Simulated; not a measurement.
## Charge state −1 of N_i (6-fold void) in AlN (F-43m)

One charge state (−1) of a self-interstitial in AlN (F-43m), run in a cell of 54 host atoms with 1 N put in.

Method: plane-wave PAW DFT, r2SCAN; relaxation and single points of a defect supercell at fixed charge in a uniform background.

## (1) The structure

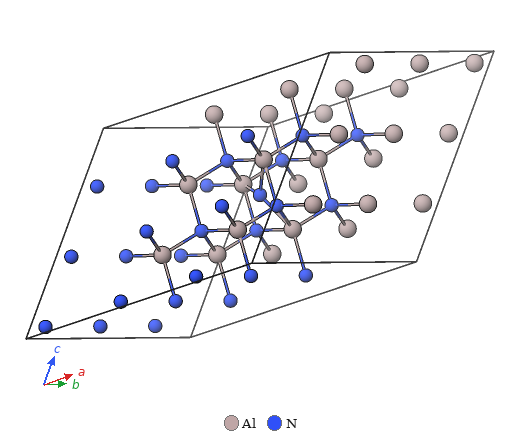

The starting structure, seen from a free direction (aluminium light grey, nitrogen blue). Bonds to atoms that aren't drawn are left out.

The cell holds 55 atoms: 27 Al and 28 N. Its edges and angles: a = 9.269 Å, b = 9.269 Å, c = 9.269 Å, α = 60.0°, β = 60.0°, γ = 60.0°. It derives from AlN (space group F-43m). Nearest the centre at fractional (0.875, 0.208, 0.208): N55 at 0.00 Å, N2 at 1.81 Å, Al3 at 1.81 Å, Al7 at 1.81 Å, N44 at 1.81 Å, N40 at 1.81 Å, Al45 at 1.81 Å, N38 at 2.84 Å. The cell carries charge −1.

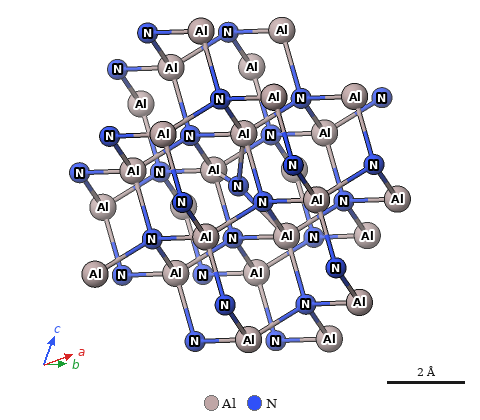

The atoms within 5 Å of the centre.

Structure file:

```xyz
55
Lattice="0.0000 6.5542 6.5542 6.5542 0.0000 6.5542 6.5542 6.5542 0.0000" Properties=species:S:1:pos:R:3 pbc="T T T"
Al    0.0000    0.0000    0.0000
N     1.0924    1.0924    1.0924
Al    2.1847    2.1847    0.0000
N     3.2771    3.2771    1.0924
Al    4.3695    4.3695    0.0000
N     5.4618    5.4618    1.0924
Al    2.1847    0.0000    2.1847
N     3.2771    1.0924    3.2771
Al    4.3695    2.1847    2.1847
N     5.4618    3.2771    3.2771
Al    6.5542    4.3695    2.1847
N     7.6466    5.4618    3.2771
Al    4.3695    0.0000    4.3695
N     5.4618    1.0924    5.4618
Al    6.5542    2.1847    4.3695
N     7.6466    3.2771    5.4618
Al    8.7389    4.3695    4.3695
N     9.8313    5.4618    5.4618
Al    0.0000    2.1847    2.1847
N     1.0924    3.2771    3.2771
Al    2.1847    4.3695    2.1847
N     3.2771    5.4618    3.2771
Al    4.3695    6.5542    2.1847
N     5.4618    7.6466    3.2771
Al    2.1847    2.1847    4.3695
N     3.2771    3.2771    5.4618
Al    4.3695    4.3695    4.3695
N     5.4618    5.4618    5.4618
Al    6.5542    6.5542    4.3695
N     7.6466    7.6466    5.4618
Al    4.3695    2.1847    6.5542
N     5.4618    3.2771    7.6466
Al    6.5542    4.3695    6.5542
N     7.6466    5.4618    7.6466
Al    8.7389    6.5542    6.5542
N     9.8313    7.6466    7.6466
Al    0.0000    4.3695    4.3695
N     1.0924    5.4618    5.4618
Al    2.1847    6.5542    4.3695
N     3.2771    7.6466    5.4618
Al    4.3695    8.7389    4.3695
N     5.4618    9.8313    5.4618
Al    2.1847    4.3695    6.5542
N     3.2771    5.4618    7.6466
Al    4.3695    6.5542    6.5542
N     5.4618    7.6466    7.6466
Al    6.5542    8.7389    6.5542
N     7.6466    9.8313    7.6466
Al    4.3695    4.3695    8.7389
N     5.4618    5.4618    9.8313
Al    6.5542    6.5542    8.7389
N     7.6466    7.6466    9.8313
Al    8.7389    8.7389    8.7389
N     9.8313    9.8313    9.8313
N     2.7309    7.1004    7.1004
```

Screening for the image-charge correction: ε∞ = 4.64, ε0 = 8.51, computed on the host (DFPT, PBEsol, on the r2SCAN cell), and a cell off the functional's own equilibrium shifts the ionic part.

The cell's shortest repeat is 9.3 Å.

The total moment is held at 2 μB.

## (2) Relaxation, r2SCAN

Random displacements of about 0.05 Å break the site symmetry at the start, so that the relaxation can reach a distorted minimum if there is one. Forces are taken at one point at (¼, ¼, ¼). The cell holds 1 electron more than the neutral one, with a uniform background that keeps it neutral on the whole. The moment is locked at 2 μB to get this spin state; other moments, where tried, are runs of their own.

Input file qm1_M2.relax/input.yaml:

```yaml
crystal:
  lattice:
    - [0.0, 6.55418986, 6.55418986]
    - [6.55418986, 0.0, 6.55418986]
    - [6.55418986, 6.55418986, 0.0]
  atoms:
    - { symbol: Al, position: [0.0, 0.0, 0.0] }
    - { symbol: "N", position: [0.08333333, 0.08333333, 0.08333333] }
    - { symbol: Al, position: [0.0, 0.0, 0.33333333] }
    - { symbol: "N", position: [0.08333333, 0.08333333, 0.41666667] }
    - { symbol: Al, position: [0.0, 0.0, 0.66666667] }
    - { symbol: "N", position: [0.08333333, 0.08333333, 0.75] }
    - { symbol: Al, position: [0.0, 0.33333333, 0.0] }
    - { symbol: "N", position: [0.08333333, 0.41666667, 0.08333333] }
    - { symbol: Al, position: [0.0, 0.33333333, 0.33333333] }
    - { symbol: "N", position: [0.08333333, 0.41666667, 0.41666667] }
    - { symbol: Al, position: [0.0, 0.33333333, 0.66666667] }
    - { symbol: "N", position: [0.08333333, 0.41666667, 0.75] }
    - { symbol: Al, position: [0.0, 0.66666667, 0.0] }
    - { symbol: "N", position: [0.08333333, 0.75, 0.08333333] }
    - { symbol: Al, position: [0.0, 0.66666667, 0.33333333] }
    - { symbol: "N", position: [0.08333333, 0.75, 0.41666667] }
    - { symbol: Al, position: [0.0, 0.66666667, 0.66666667] }
    - { symbol: "N", position: [0.08333333, 0.75, 0.75] }
    - { symbol: Al, position: [0.33333333, 0.0, 0.0] }
    - { symbol: "N", position: [0.41666667, 0.08333333, 0.08333333] }
    - { symbol: Al, position: [0.33333333, 0.0, 0.33333333] }
    - { symbol: "N", position: [0.41666667, 0.08333333, 0.41666667] }
    - { symbol: Al, position: [0.33333333, 0.0, 0.66666667] }
    - { symbol: "N", position: [0.41666667, 0.08333333, 0.75] }
    - { symbol: Al, position: [0.33333333, 0.33333333, 0.0] }
    - { symbol: "N", position: [0.41666667, 0.41666667, 0.08333333] }
    - { symbol: Al, position: [0.33333333, 0.33333333, 0.33333333] }
    - { symbol: "N", position: [0.41666667, 0.41666667, 0.41666667] }
    - { symbol: Al, position: [0.33333333, 0.33333333, 0.66666667] }
    - { symbol: "N", position: [0.41666667, 0.41666667, 0.75] }
    - { symbol: Al, position: [0.33333333, 0.66666667, 0.0] }
    - { symbol: "N", position: [0.41666667, 0.75, 0.08333333] }
    - { symbol: Al, position: [0.33333333, 0.66666667, 0.33333333] }
    - { symbol: "N", position: [0.41666667, 0.75, 0.41666667] }
    - { symbol: Al, position: [0.33333333, 0.66666667, 0.66666667] }
    - { symbol: "N", position: [0.41666667, 0.75, 0.75] }
    - { symbol: Al, position: [0.66666667, 0.0, 0.0] }
    - { symbol: "N", position: [0.75, 0.08333333, 0.08333333] }
    - { symbol: Al, position: [0.66666667, 0.0, 0.33333333] }
    - { symbol: "N", position: [0.75, 0.08333333, 0.41666667] }
    - { symbol: Al, position: [0.66666667, 0.0, 0.66666667] }
    - { symbol: "N", position: [0.75, 0.08333333, 0.75] }
    - { symbol: Al, position: [0.66666667, 0.33333333, 0.0] }
    - { symbol: "N", position: [0.75, 0.41666667, 0.08333333] }
    - { symbol: Al, position: [0.66666667, 0.33333333, 0.33333333] }
    - { symbol: "N", position: [0.75, 0.41666667, 0.41666667] }
    - { symbol: Al, position: [0.66666667, 0.33333333, 0.66666667] }
    - { symbol: "N", position: [0.75, 0.41666667, 0.75] }
    - { symbol: Al, position: [0.66666667, 0.66666667, 0.0] }
    - { symbol: "N", position: [0.75, 0.75, 0.08333333] }
    - { symbol: Al, position: [0.66666667, 0.66666667, 0.33333333] }
    - { symbol: "N", position: [0.75, 0.75, 0.41666667] }
    - { symbol: Al, position: [0.66666667, 0.66666667, 0.66666667] }
    - { symbol: "N", position: [0.75, 0.75, 0.75] }
    - { symbol: "N", position: [0.875, 0.208333, 0.208333] }
  host:
    repeats: [3, 3, 3]
    atoms:
      - { symbol: Al, position: [0.0, 0.0, 0.0] }
      - { symbol: "N", position: [0.25, 0.25, 0.25] }
total_charge: -1
basis:
  ecutwfc: 500
  xc_grid: 2
hamiltonian:
  xc: r2scan
  pseudopotentials: { kind: paw, paw: { folder: soft_1 } }
kpoints:
  mp_grid: { grid: [1, 1, 1], shift: [0.25, 0.25, 0.25] }
magnetization:
  spin_polarized: true
  initial_magnetization: 2
  spin_locking: { lock_magnetization: hard }
scf:
  occupations: { method: fixed }
  max_iter: 100
output:
  forces: true
  charged_corrections:
    epsilon: 4.64
    static_epsilon: 8.51
    defect_position: [0.875, 0.208333, 0.208333]
relax:
  f_tol: 0.02
  max_steps: 80
  random_displacement: { amplitude: 0.05, seed: 8679 }
checkpoint:
  write: "../qm1_M2.relax.run"
  compress: false
  write_wavefunctions: true
  write_every: 100000
```

On the command line:

```console
$ dft run input.yaml --threads 4 --pin off --max-ram 7536MiB --backend cpu --events-out ev --progress --plain --runs-dir out
```

Numbers of over 12 decimals in the logs are rounded to 6 here.

The log of the run:

```text
[... repeated set-up lines and file paths are left out, and long positions are rounded to six places ...]
Warning: This run holds its total moment fixed (magnetization.spin_locking.lock_magnetization: hard) and mixes its density by anderson or broyden (scf.mixing.algorithm, typed or taken by auto). [...]
Engine: dft, x86_64-unknown-linux-gnu
Pseudopotentials: kind: paw
Pseudopotential: Al, paw, valence charge 3, recommended cutoff 500 eV (meta_gga), soft_1/Al.paw
Pseudopotential: N, paw, valence charge 5, recommended cutoff 500 eV (meta_gga), soft_1/N.paw
Functional definition: r2SCAN
  parameter k0 = 0.174
  parameter k1 = 0.065
  parameter a1 = 4.9479
  exchange = r2scan_x(k0 = k0, k1 = k1, a1 = a1)
  correlation = r2scan_c
Crystal: 55 atoms, lattice volume = 563.102 Å³
Basis set: ecut = 500 eV, 14331 PW (Γ), exchange–correlation on 144×144×144 points (8 copies of the dense FFT grid, shifted against one another)
Bands: 167, of which v1, the nominal top of the filled ones, is band 111 counted from 1 (110 counted from 0)
Symmetry: 1 space group operations
k-points: 1
Non-local potential: Al, projectors of the file, l = 0: 2, l = 1: 2, l = 2: 1
Non-local potential: N, projectors of the file, l = 0: 2, l = 1: 2, l = 2: 1
PAW form: soft (Blöchl's): semilocal exchange-correlation on the pseudo side does not see the compensation charge
PAW frozen core: Al, regenerated for the run's functional (the file was generated under x = pbe(κ = 0.804, μ = 0.219515), c = pbe(β = 0.066725))
PAW frozen core: N, regenerated for the run's functional (the file was generated under x = pbe(κ = 0.804, μ = 0.219515), c = pbe(β = 0.066725))
PAW one-centre angular grid: Al, 302 points (default); XC on 160 Gauss nodes
PAW one-centre angular grid: N, 302 points (default); XC on 160 Gauss nodes
Initial density: superposition of atomic densities (chi_scale 0.1, normalization cell, long waves kept (reshape's long-wave potential 0.16 eV rms))
Starting moments: Σ|m| = 2 μB on 55 of 55 sites
Initial wavefunctions: pseudopotential atomic-orbital guess
Functional: x = r2scan, c = r2scan; τ floored in thin density (d = 2e-4 eV/Å³)
SCF iter   1: F=—  HF=-25453.386207 eV  |F-HF|=—  |Δ(HF+E_count)|=         —  Δρ=6.78e-2 (↑6.78e-2 ↓6.67e-2)  dr2=1.21e2  dr2_τ=3.78e0  dr2_m=8.76e-1  M=2.000 μB ∫|m|=2.015 μB  β_m=1.20  ethr=3.10e-3  ⟨swp⟩=5.0  Hψ=1070  notcnv=0  defer=104
preconditioner: auto → Resta (q_TF=auto, 2.336 Å⁻¹)  ε∞=3.3  [insulator: Δε(μ)=0.921 eV  Ē_g=15.312 eV  n_scr=112 (ndim 8)  ℏωp=23.3 eV  f_vac=0.000  ε∞_Penn≈3.3]
spin=Collinear: Resta preconditioning applied to the charge; magnetization (m = ρ↑ − ρ↓) channel mixes plain (no charge-response kernel on spin).
SCF iter   2: F=—  HF=-25431.072804 eV  |F-HF|=—  |Δ(HF+E_count)|=    2.23e1  Δρ=3.49e-2 (↑3.49e-2 ↓3.49e-2)  dr2=3.35e1  dr2_τ=2.67e-1  dr2_m=1.05e-2  M=2.000 μB ∫|m|=2.114 μB  β_m=1.20  ethr=3.10e-3  ⟨swp⟩=3.0  Hψ=588  notcnv=0  defer=106  κ⁻¹=1.0e0(r=1)
SCF iter   3: F=—  HF=-25427.711416 eV  |F-HF|=—  |Δ(HF+E_count)|=    3.36e0  Δρ=1.77e-2 (↑1.77e-2 ↓1.77e-2)  dr2=4.39e0  dr2_τ=4.85e-2  dr2_m=9.74e-3  M=2.000 μB ∫|m|=2.144 μB  β_m=1.20  ethr=3.10e-3  ⟨swp⟩=2.5  Hψ=525  notcnv=0  defer=106  κ⁻¹=6.7e-2(r=2)
SCF iter   4: F=—  HF=-25428.237518 eV  |F-HF|=—  |Δ(HF+E_count)|=   5.26e-1  Δρ=1.17e-2 (↑1.17e-2 ↓1.17e-2)  dr2=1.57e0  dr2_τ=2.29e-2  dr2_m=8.08e-4  M=2.000 μB ∫|m|=2.142 μB  β_m=1.20  ethr=1.98e-3  ⟨swp⟩=2.0  Hψ=296  notcnv=0  defer=107  κ⁻¹=7.1e-3(r=3)
SCF iter   5: F=—  HF=-25428.386520 eV  |F-HF|=—  |Δ(HF+E_count)|=   1.49e-1  Δρ=2.09e-3 (↑2.09e-3 ↓1.93e-3)  dr2=5.22e-2  dr2_τ=1.35e-3  dr2_m=2.89e-3  M=2.000 μB ∫|m|=2.125 μB  β_m=1.20  ethr=7.06e-4  ⟨swp⟩=2.0  Hψ=296  notcnv=0  defer=107  κ⁻¹=6.2e-4(r=4)
SCF iter   6: F=—  HF=-25428.402467 eV  |F-HF|=—  |Δ(HF+E_count)|=   1.59e-2  Δρ=9.32e-4 (↑8.89e-4 ↓9.32e-4)  dr2=1.23e-2  dr2_τ=1.61e-4  dr2_m=1.85e-4  M=2.000 μB ∫|m|=2.129 μB  β_m=1.20  ethr=2.35e-5  ⟨swp⟩=2.5  Hψ=460  notcnv=0  defer=108  κ⁻¹=1.9e-4(r=5)
SCF iter   7: F=—  HF=-25428.404459 eV  |F-HF|=—  |Δ(HF+E_count)|=   1.99e-3  Δρ=5.68e-4 (↑5.68e-4 ↓5.51e-4)  dr2=3.61e-3  dr2_τ=6.77e-5  dr2_m=5.32e-5  M=2.000 μB ∫|m|=2.129 μB  β_m=1.20  ethr=5.52e-6  ⟨swp⟩=2.5  Hψ=490  notcnv=0  defer=108  κ⁻¹=3.1e-5(r=6)
SCF iter   8: F=—  HF=-25428.405142 eV  |F-HF|=—  |Δ(HF+E_count)|=   6.83e-4  Δρ=2.47e-4 (↑2.47e-4 ↓2.47e-4)  dr2=7.79e-4  dr2_τ=1.51e-5  dr2_m=9.86e-6  M=2.000 μB ∫|m|=2.127 μB  β_m=1.20  ethr=1.63e-6  ⟨swp⟩=2.0  Hψ=458  notcnv=0  defer=108  κ⁻¹=6.1e-6(r=7)
SCF iter   9: F=—  HF=-25428.405535 eV  |F-HF|=—  |Δ(HF+E_count)|=   3.93e-4  Δρ=7.39e-5 (↑7.39e-5 ↓6.99e-5)  dr2=9.63e-5  dr2_τ=1.30e-6  dr2_m=1.32e-6  M=2.000 μB ∫|m|=2.127 μB  β_m=1.20  ethr=3.51e-7  ⟨swp⟩=2.0  Hψ=458  notcnv=0  defer=108  κ⁻¹=6.2e-7(r=8)
SCF iter  10: F=—  HF=-25428.405550 eV  |F-HF|=—  |Δ(HF+E_count)|=   1.52e-5  Δρ=4.21e-5 (↑4.12e-5 ↓4.21e-5)  dr2=2.90e-5  dr2_τ=4.63e-7  dr2_m=4.20e-7  M=2.000 μB ∫|m|=2.127 μB  β_m=1.20  ethr=4.34e-8  ⟨swp⟩=2.0  Hψ=477  notcnv=0  defer=108  κ⁻¹=6.9e-7(r=8)
[...]
relax step  13: F+E_penalty+E_count = -25434.35037261 eV  Δ(F+E_penalty+E_count) = +2.299e-3 eV  max|allowed force component| = 8.055e-2 eV/Å  Δτ_max = 0.0301 Å  (8 SCF iters, dr2 threshold 1.25e-6 eV, rejected (line search))
relax step  14: F+E_penalty+E_count = -25434.35423735 eV  Δ(F+E_penalty+E_count) = -1.566e-3 eV  max|allowed force component| = 3.122e-2 eV/Å  Δτ_max = 0.0150 Å  (9 SCF iters, accepted)
relax step  15: F+E_penalty+E_count = -25434.35466921 eV  Δ(F+E_penalty+E_count) = -4.319e-4 eV  max|allowed force component| = 2.358e-2 eV/Å  Δτ_max = 0.0187 Å  (9 SCF iters, accepted)
[...]
relax step  16: F+E_penalty+E_count = -25434.35469881 eV  Δ(F+E_penalty+E_count) = -2.960e-5 eV  max|allowed force component| = 1.350e-2 eV/Å  Δτ_max = 0.0012 Å  (7 SCF iters, accepted)
NSCF: frozen V_eff on 1 k-points
the band table was solved once a step of the walk had ended and its energy, with any forces and stress, was formed, with the checks that follow a solve (1912 applications of the Hamiltonian). They found nothing against the state; [...]
iter 1 solved again at ethr=4.72e-12 eV; its pass at ethr=3.10e-3 eV (dr2=1.05e-8 eV) is discarded
SCF iter   1: F=—  HF=-25434.354699 eV  |F-HF|=—  |Δ(HF+E_count)|=         —  Δρ=8.23e-7 (↑7.91e-7 ↓8.23e-7)  dr2=1.05e-8  dr2_τ=1.51e-10  dr2_m=6.85e-10  M=2.000 μB ∫|m|=2.209 μB  β_m=1.20  ethr=4.72e-12  ⟨swp⟩=1.0  Hψ=934  notcnv=0
SCF iter   2: F=-25434.354699 eV  HF=-25434.354699 eV  |F-HF|=4.77e-10  |Δ(HF+E_count)|=   2.49e-9  Δρ=5.18e-7 (↑4.95e-7 ↓5.18e-7)  dr2=5.42e-9  dr2_τ=4.16e-11  dr2_m=4.31e-11  M=2.000 μB ∫|m|=2.209 μB  ethr=4.72e-12  ⟨swp⟩=2.5  Hψ=565  notcnv=0
SCF 17 converged in 2 iterations: F = -25434.354699 eV  dr2 = 5.42e-9
NSCF: frozen V_eff on 1 k-points
the band table was solved once a step of the walk had ended and its energy, with any forces and stress, was formed, with the checks that follow a solve (1288 applications of the Hamiltonian). They found nothing against the state; [...]
SCF converged after 2 iterations
Stability not checked: this state was not tested for a lower state beside it, because the mixer in use, unlike msr1, does not test its closes by its own steps (another_mixer; see scf.mixing.algorithm and scf.lower_state_search)
Magnetization: 2.0000 μB (112.0000 up, 110.0000 down)
Absolute magnetization: 2.2126 μB (∫|ρ↑−ρ↓|, with the PAW one-centre terms)
Spin contamination: 0.0113 ħ² per cell (⟨S²⟩ above its minimum at these occupations)
Per-site moments (μB) at R_I (Å): [(0.000199256, 0.747571), (-0.0021932, 0.745563), (0.0033287, 0.766293), [... 52 left out ...]
Free energy (F): -25434.354699 eV
Harris-Foulkes:  -25434.354699 eV  (|F-HF|=4.77e-10)
Internal energy: -25434.354699 eV  (E = F + TS)
E sigma→0 (E₀):  -25434.354699 eV
Fermi energy:    8.156186 (↑ 8.035740, ↓ 8.156186) eV
--- Per-component energies (eV) ---
  E_band       = 354.859559
  E_kinetic    = 4427.722509
  E_local      = -5903.692804  (includes V_loc(G=0)·N_el)
  E_nonlocal   = 1217.514935
  E_hartree    = 2206.164909
  E_xc         = -2672.448017
  E_vxc        = -3284.966850  (∫ρ·V_xc dr)
  E_paw        = -16468.054928  (= ΣΔE_a)
  E_vpaw       = -689.552488  (= ΣTr[D̂ρ^β])
  E_aug_tail   = -0.000081  (compensation charges beyond the density's cutoff)
  E_vtau       = 175.504455  (kinetic-family band-sum trace: ∫τ·v_τ [+ j·A + Jᵃ·Aᵃ] dr)
  E_ewald      = -8239.110489
  E_core_change = -2.450733  (= ΣΔE_core)
  E_smearing   = -0.000000  (= −TS)
  E_closure    = 0.000000  (closes the sum)
  E_deformation_potential = -17.392568  (in the stress; not in F)
  Σ components = -25434.354699   (vs F -25434.354699, Δ=0.00e0)
--- Forces (eV/Å), atoms counted from 1 ---
  atom   1  Al     0.00400097    -0.00279868    -0.00318930
  atom   2  N      0.01088832     0.00490997     0.00477079
  atom   3  Al     0.00157441    -0.00255538     0.00515747
  [... 3 atoms left out ...]
  atom   7  Al    -0.00147956     0.00600144    -0.00344494
  [... 30 atoms left out ...]
  atom  38  N     -0.00162744    -0.00209499    -0.00251711
  atom  39  Al    -0.00400898    -0.00374236     0.00499459
  atom  40  N      0.00131581     0.00204193     0.00272611
  [... 3 atoms left out ...]
  atom  44  N      0.00146771    -0.00036878     0.00160960
  atom  45  Al    -0.00372629    -0.00210641    -0.00493595
  [... 9 atoms left out ...]
  atom  55  N     -0.01398104    -0.00520076     0.00043230
  max |Σ_I F_I| component: 2.68e-2 eV/Å
--- Charged-cell corrections in eV (Makov–Payne, q = -1.000 e, ε = 8.510) ---
  F (periodic)     = -25434.354699  (uncorrected; the corrections below are reported, never added to it)
  E_corr1          = +0.295917  (monopole, q²α_M/2εL)
  F Makov-Payne    = -25434.058782  (F + E_corr1; no measured alignment; for a localised charge, not one spread in a band: unchecked)
  no potential alignment in this run, which stands beside a crystal: run the host's input off dft write-host-input, and read the two finished runs by dft place-levels (neither reads a slab, a wire or a sheet, whose cell leaves a vacuum)
--- Band table (eV) ---
  k-point 0 ↑: bands = ["-9.4626", "-8.5887", "-8.0267", "-7.7248", [... 159 left out ...] "18.7498", "18.9417", "18.9619", "19.1935"]
  k-point 0 ↓: bands = ["-8.9494", "-8.2223", "-7.8951", "-7.6706", [... 159 left out ...] "18.7723", "18.9507", "18.9735", "19.2172"]
--- Relaxed structure (16 steps of the walk, 14 accepted, 0 SCFs on fresh bases) ---
  F+E_penalty+E_count = -25434.35469881 eV   max|allowed force component| = 1.350e-2 eV/Å
  atoms:
    - { symbol: Al, position: [0.002680, -0.006131, -0.007092] }
    - { symbol: N, position: [0.102019, 0.063473, 0.062504] }
    - { symbol: Al, position: [0.002629, 0.004439, 0.318882] }
    [... 3 atoms left out ...]
    - { symbol: Al, position: [0.002589, 0.319859, 0.003565] }
    [... 30 atoms left out ...]
    - { symbol: N, position: [0.750843, 0.082144, 0.081191] }
    - { symbol: Al, position: [0.664549, 0.001252, 0.331454] }
    - { symbol: N, position: [0.742136, 0.076498, 0.422377] }
    [... 3 atoms left out ...]
    - { symbol: N, position: [0.742156, 0.423324, 0.075556] }
    - { symbol: Al, position: [0.671260, 0.336600, 0.335615] }
    [... 9 atoms left out ...]
    - { symbol: N, position: [0.918661, 0.249553, 0.248773] }
```

It took 5.8 min on 4 threads of Intel Xeon Platinum 8259CL at 2.50GHz (Skylake/Cascade Lake), shared host; peak memory 1.9 GiB; 22 min of CPU time.

(Continued in part 2 of 2.)

[Logs are printed without paths, hosts, clocks, repeated set-up lines and the standing remarks that a program may print on its own settings, such as how far it seeks lower states.]

[Hosts, paths, dates, database ids (printed as entryN), source tags and the programs' standing remarks are cut or masked in the printed files.]

[A defect's name tells the site on which it was built; relaxed atoms can leave that site.]

[For some hosts the program warned that the k-mesh of the response run may be too coarse for force constants and the static dielectric constant; such warnings are not shown here.]
